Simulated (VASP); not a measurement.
# Shielding tensors and field gradients of TlF

Aim: NMR shielding tensors and field gradients of TlF. The cell has space group Fmmm. The start is a cell from a database of measured crystal structures.

Method: LDA; plane waves and PAW (Tl_d, F), in the first sound run; inputs show where later runs differ, in VASP 6.6.1.

The database entry behind the starting cell is an old determination (1935), so it need not match the best structure at ambient conditions.

## Step 1: Starting point

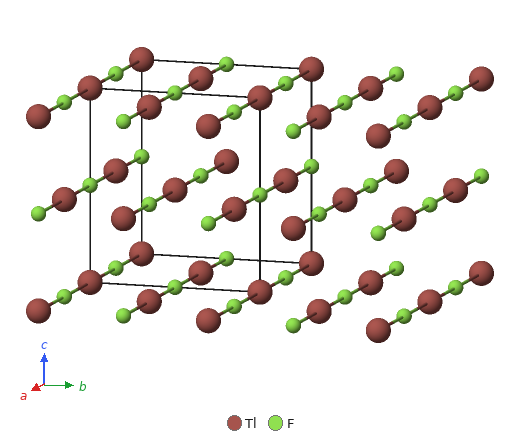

Start, viewed slightly off an axis; thallium brown, fluorine green. 2×2×1 cells are drawn. This picture shows the conventional cell, with its axes. Some periodic images of atoms are drawn too.

## Step 2: Ground state

Linear response needs an insulator, so the gap is checked first.

Contents of INCAR:

```
SYSTEM = TlF
PREC = Accurate
ENCUT = 520
EDIFF = 1E-07
NELM = 100
ISMEAR = 0
SIGMA = 0.01
LREAL = .FALSE.
ALGO = Normal
GGA = CA
NBANDS = 16
LORBIT = 11
LWAVE = .FALSE.
LCHARG = .FALSE.
KPAR = 8
```

Contents of POSCAR:

```
TlF
1.0
    0.0000000000      2.7475000000      3.0400000000
    2.5900000000      0.0000000000      3.0400000000
    2.5900000000      2.7475000000      0.0000000000
Tl F
1 1
Direct
    0.0000000000      0.0000000000      0.0000000000
    0.5000000000      0.5000000000      0.5000000000
```

Contents of KPOINTS:

```
Automatic mesh
0
Gamma
6 6 6
0 0 0
```

Potentials, in the order of the species: Tl_d and F (PBE family, release 64).

Run with:

```bash
> mpirun -np 8 vasp_std
```

Log:

```text
[banner, memory and clock lines left out]
running    8 mpi-ranks, on    1 nodes
 distrk:  each k-point on    1 cores,    8 groups
 distr:  one band on    1 cores,    1 groups

 POSCAR found type information on POSCAR TlF
 POSCAR found :  2 types and       2 ions
|                                                                             |
|           W    W    AA    RRRRR   N    N  II  N    N   GGGG   !!!           |
|           W    W   A  A   R    R  NN   N  II  NN   N  G    G  !!!           |
|           W    W  A    A  R    R  N N  N  II  N N  N  G       !!!           |
|           W WW W  AAAAAA  RRRRR   N  N N  II  N  N N  G  GGG   !            |
|           WW  WW  A    A  R   R   N   NN  II  N   NN  G    G                |
|           W    W  A    A  R    R  N    N  II  N    N   GGGG   !!!           |
|                                                                             |
|     For optimal performance we recommend to set                             |
|       NCORE = 2 up to number-of-cores-per-socket                            |
|     NCORE specifies how many cores store one orbital (NPAR=cpu/NCORE).      |
|     This setting can greatly improve the performance of VASP for DFT.       |
|     The default, NCORE=1 might be grossly inefficient on modern             |
|     multi-core architectures or massively parallel machines. Do your        |
|     Unfortunately you need to use the default for GW and RPA                |
|     calculations (for HF NCORE is supported but not extensively tested      |
|     yet).                                                                   |
|                                                                             |

|                                                                             |
|               ----> ADVICE to this user running VASP <----                  |
|                                                                             |
|     You enforced a specific xc type in the INCAR file but a different       |
|     [... a line on the potential file left out ...]
|     I HOPE YOU KNOW WHAT YOU ARE DOING!                                     |
|                                                                             |

 LDA part: xc-table for (Slater(with rela. corr.)+CA(PZ))
 , standard interpolation
 POSCAR, INCAR and KPOINTS ok, starting setup
 FFT: planning ... GRIDC
 FFT: planning ... GRID_SOFT
 FFT: planning ... GRID
 WAVECAR not read
 entering main loop
       N       E                     dE             d eps       ncg     rms          rms(c)
DAV:   1     0.957333448798E+02    0.95733E+02   -0.11019E+04  1536   0.115E+03
DAV:   2    -0.695997581826E+01   -0.10269E+03   -0.10005E+03  1776   0.263E+02
DAV:   3    -0.952303440922E+01   -0.25631E+01   -0.25597E+01  1816   0.403E+01
DAV:   4    -0.953421598750E+01   -0.11182E-01   -0.11181E-01  1928   0.291E+00
DAV:   5    -0.953431081183E+01   -0.94824E-04   -0.94824E-04  1864   0.266E-01    0.547E+00
DAV:   6    -0.850533650810E+01    0.10290E+01   -0.42041E+00  1480   0.192E+01    0.326E+00
DAV:   7    -0.846267773752E+01    0.42659E-01   -0.36595E-01  1576   0.425E+00    0.160E+00
DAV:   8    -0.843020736036E+01    0.32470E-01   -0.75606E-02  1640   0.232E+00    0.265E-01
DAV:   9    -0.842973715846E+01    0.47020E-03   -0.63262E-03  1832   0.498E-01    0.938E-02
DAV:  10    -0.842984322026E+01   -0.10606E-03   -0.88674E-04  1696   0.241E-01    0.398E-02
DAV:  11    -0.842982243540E+01    0.20785E-04   -0.43810E-04  1648   0.157E-01    0.247E-02
DAV:  12    -0.842980302948E+01    0.19406E-04   -0.10595E-04  1648   0.703E-02    0.587E-03
DAV:  13    -0.842980224789E+01    0.78159E-06   -0.90794E-06  1752   0.207E-02    0.114E-03
DAV:  14    -0.842980229729E+01   -0.49397E-07   -0.43913E-07  1840   0.425E-03
   1 F= -.84298023E+01 E0= -.84298023E+01  d E =-.270751E-74
```

Run time: 3.4 s. Hardware: 8 MPI ranks of Intel Xeon 6975P-C (Granite Rapids), shared host; peak memory 1.3 GiB; 19 s of CPU time.

The logs omit lines about the potential files and the build; timing stands in the text.

Parts of OUTCAR (step 2):

```text
ion  position               nearest neighbor table
   1  0.000  0.000  0.000-   2 2.59   2 2.59   2 2.75   2 2.75
   2  0.500  0.500  0.500-   1 2.59   1 2.59   1 2.75   1 2.75

  LATTYP: Found a face centered orthorhombic cell.
 ALAT       =     5.1800000000
 B/A-ratio  =     1.0608108108
 C/A-ratio  =     1.1737451737

 Subroutine GETGRP returns: Found  8 space group operations
 (whereof  8 operations were pure point group operations)

The static configuration has the point symmetry D_2h.

 Found     46 irreducible k-points:

   k-points           NKPTS =     46   k-points in BZ     NKDIM =     46   number of bands    NBANDS=     16

   dimension x,y,z NGX =    30 NGY =   30 NGZ =   28
   dimension x,y,z NGXF=    60 NGYF=   60 NGZF=   56

   ENCUT  =  520.0 eV  38.22 Ry    6.18 a.u.   7.62  7.43  7.02*2*pi/ulx,y,z

   NELECT =      20.0000    total number of electrons

 k-points in reciprocal lattice and weights: Automatic mesh
   0.00000000  0.00000000  0.00000000       0.005
   0.16666667  0.00000000  0.00000000       0.037
   0.33333333  0.00000000 -0.00000000       0.037
   0.50000000  0.00000000 -0.00000000       0.019
   0.16666667  0.16666667  0.00000000       0.009
   0.33333333  0.16666667 -0.00000000       0.037
   0.50000000  0.16666667 -0.00000000       0.037
  -0.33333333  0.16666667  0.00000000       0.037
  -0.16666667  0.16666667 -0.00000000       0.019
[...]
-0.16666667  0.33333333  0.50000000       0.009
   0.00000000  0.50000000  0.50000000       0.005

 average (electrostatic) potential at core
       1 -85.2394       2 -75.1163

 E-fermi :   2.2721

 k-point     1 :       0.0000    0.0000    0.0000
  band No.  band energies     occupation
    ...
      6      -7.1105      2.00000
      7      -2.9253      2.00000
      8      -0.8951      2.00000
      9      -0.6732      2.00000
     10      -0.4833      2.00000
     11      10.7162      0.00000
     12      11.9867      0.00000
     13      12.8170      0.00000
     14      14.1612      0.00000
     15      14.9356      0.00000
    ...

 k-point     2 :       0.1667    0.0000    0.0000
  band No.  band energies     occupation
    ...
      6      -7.1621      2.00000
      7      -3.1053      2.00000
      8      -0.6637      2.00000
      9      -0.5162      2.00000
     10      -0.1664      2.00000
     11       8.7950      0.00000
     12      10.4863      0.00000
     13      11.7686      0.00000
     14      13.2798      0.00000
     15      15.8106      0.00000
    ...

 k-point     3 :       0.3333    0.0000   -0.0000
  band No.  band energies     occupation
    ...
      6      -7.1639      2.00000
      7      -3.2449      2.00000
      8      -0.4491      2.00000
      9      -0.4102      2.00000
     10       1.0269      2.00000
     11       5.7067      0.00000
     12       9.0850      0.00000
     13      10.6509      0.00000
     14      12.9742      0.00000
     15      16.3909      0.00000
    ...

  Total        0.2271008     -0.6677834     -1.1847198     -0.0000000      0.0000000      0.0000000
  in kB        8.4098487    -24.7289204    -43.8717742     -0.0000000      0.0000000      0.0000000
  external PRESSURE =     -20.0636153 kB  Pullay stress =       0.0000000 kB

  energy-cutoff  :      520.00
  volume of cell :       43.27
      direct lattice vectors                 reciprocal lattice vectors
     0.000000000  2.747500000  3.040000000    -0.193050193  0.181983621  0.164473684
     2.590000000  0.000000000  3.040000000     0.193050193 -0.181983621  0.164473684
     2.590000000  2.747500000  0.000000000     0.193050193  0.181983621 -0.164473684

 POSITION                                       TOTAL-FORCE (eV/Angst)
 -----------------------------------------------------------------------------------
      0.00000      0.00000      0.00000        -0.000000      0.000000     -0.000000
      2.59000      2.74750      3.04000         0.000000      0.000000      0.000000
 -----------------------------------------------------------------------------------
    total drift:                                0.000000      0.000000      0.000000

  FREE ENERGIE OF THE ION-ELECTRON SYSTEM (eV)
  ---------------------------------------------------
  free  energy   TOTEN  =        -8.4298022973 eV

  energy  without entropy=       -8.4298022973  energy(sigma->0) =       -8.42980230

 total charge
# of ion       s       p       d       tot
------------------------------------------
    1        1.291   0.129   9.679  11.099
    2        1.736   4.267   0.000   6.003
--------------------------------------------------
tot          3.027   4.396   9.679  17.102

[... 3 further parts left out ...]
```

The gap is read on the k-mesh alone, so it is an upper bound where the band edges lie off the mesh. The PAW data sets were made with PBE, though LDA sets exist; this is a small mismatch.

Numbers from this step:

- free energy (TOTEN): -8.430 eV
- Fermi energy: 2.272 eV
- pressure: -2.006 GPa
- gap on the k-mesh: 1.751 eV
- least direct gap on the k-mesh: 1.751 eV

The cell has a gap of 1.75 eV on this mesh and a pressure of -2.0 GPa, which holds the misfit of the given cell and coordinates with this functional, and any error of cutoff, mesh and data sets. Spin-orbit coupling is left out, which can shift or reorder these edges.

(Continued in part 2 of 2.)

[Lines on the potential files, build, host, timing and source positions are cut from VASP's logs without a mark.]

[Logs are printed without paths, hosts, clocks, repeated set-up lines and the standing remarks that a program may print on its own settings, such as how far it seeks lower states.]

[Hosts, paths, dates, database ids (printed as entryN), source tags and the programs' standing remarks are cut or masked in the printed files.]
